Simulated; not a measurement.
# Relaxation around Sn on the P site in SnP₂O₇

Sn on the P site in SnP₂O₇, a crystal with space group P1̄: neutral, in a supercell of 80 atoms whose total spin moment was set to 1 μB. The atoms were relaxed with PBEsol.

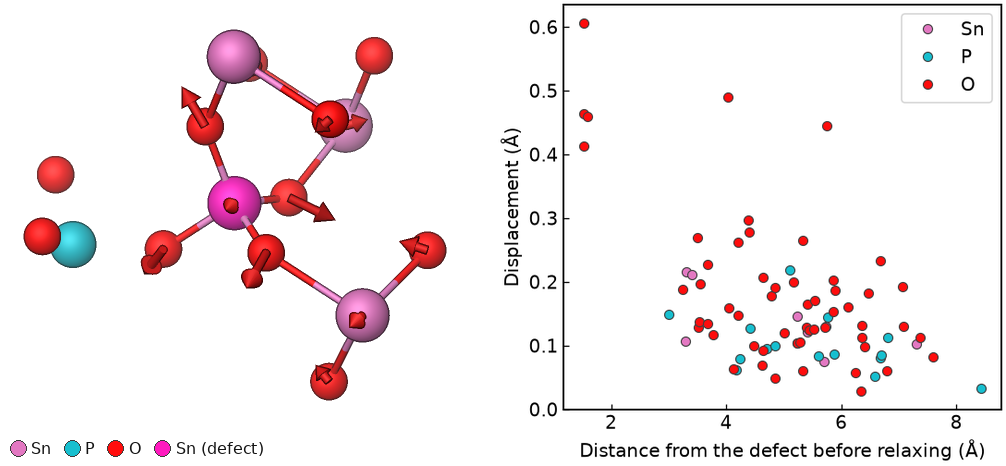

Left: the surroundings of the defect before relaxing, with arrows 2 times as long as the displacements. Right: how far each other atom moves.

The nearest neighbours of the Sn atom are four O. Their distance from it grows from 1.54 to 1.95 Å on average. Sn itself leaves the site's centre by 0.17 Å. The largest displacement of another atom is 0.61 Å; beyond 5.0 Å, half the shortest distance between a defect and its periodic image, no atom moves by more than 0.45 Å.

Run time: 19 min on 4 threads of Intel Xeon 6975P-C (Granite Rapids), shared host (relaxation of atoms, PBEsol, spin-polarised, Sn9P15O56, 80 atoms, k-mesh 1×1×1, cutoff 420 eV).
